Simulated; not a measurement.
System: Cu$_{3}$Sn.

```
CELL_PARAMETERS angstrom
0.00000 0.00000 -6.16443
6.16443 0.00000 0.00000
0.00000 -3.08221 3.08221
ATOMIC_POSITIONS crystal
Cu 0.53762 0.00000 0.99065
Cu 0.03762 0.50000 0.99065
Cu 0.51014 0.75000 0.53472
Cu 0.01014 0.25000 0.53472
Cu 0.51014 0.25000 0.53472
Cu 0.01014 0.75000 0.53472
Sn 0.96900 0.00000 0.96784
Sn 0.46900 0.50000 0.96784
```

Space group Cm; a point of a scan over the structure, not its minimum; a structure from a database of computed crystals, not necessarily the ambient phase; not relaxed (largest force 1.5 eV/Å); computed pressure about 4 GPa in this cell; computed without spin polarisation; PAW files of the earlier set (soft_1).

Method: DFT PBE, scalar-relativistic, plane waves, PAW.

What can the converged valence pseudo-density and electron localisation function tell about the bonding?

Cu–Sn (2.53 Å): ρ is about 0.37 e/Å³ halfway; the ELF is about 0.35 at the midpoint.
Cu–Sn (2.82 Å): ρ is about 0.23 e/Å³ halfway; the ELF is about 0.35 at the midpoint.

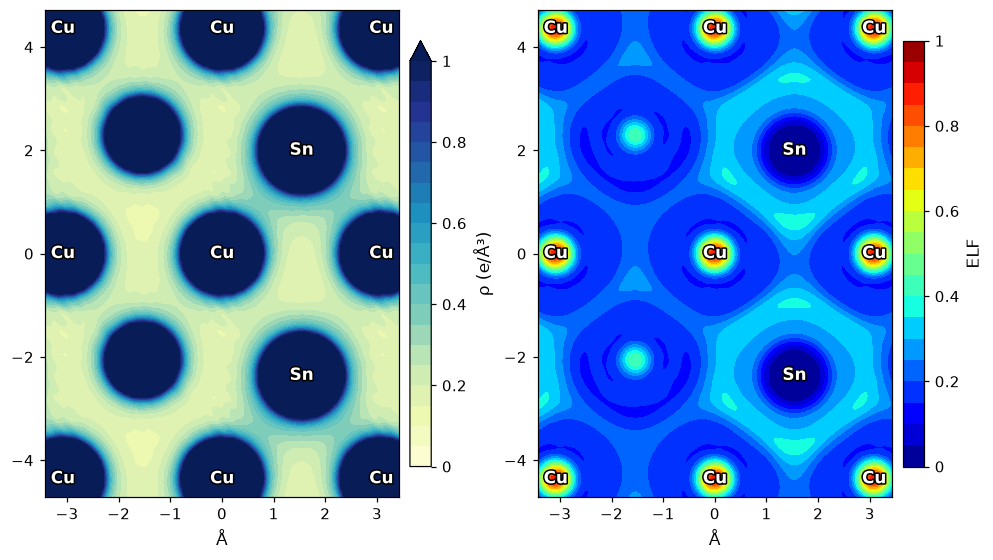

Computed valence pseudo-density and electron localisation function on the (101̄) plane of the conventional cell, in this order. Atoms just off the plane (Cu, 0.3 Å away) can leave unmarked features too.

The density is the valence pseudo-density of a PAW calculation; it isn't the true density close to the nuclei.

Time and hardware: the PBE single point behind this (4 atoms in its input) needed 4.5 min of wall time on 2 threads of Arm Neoverse N1, with a peak memory of 1.2 GiB. Launch command: `dft run input.yaml --threads 2 --pin off --max-ram 4096MiB --backend cpu --events-out ev --progress --plain --runs-dir out`. The host was shared with other jobs. The program was a development build.
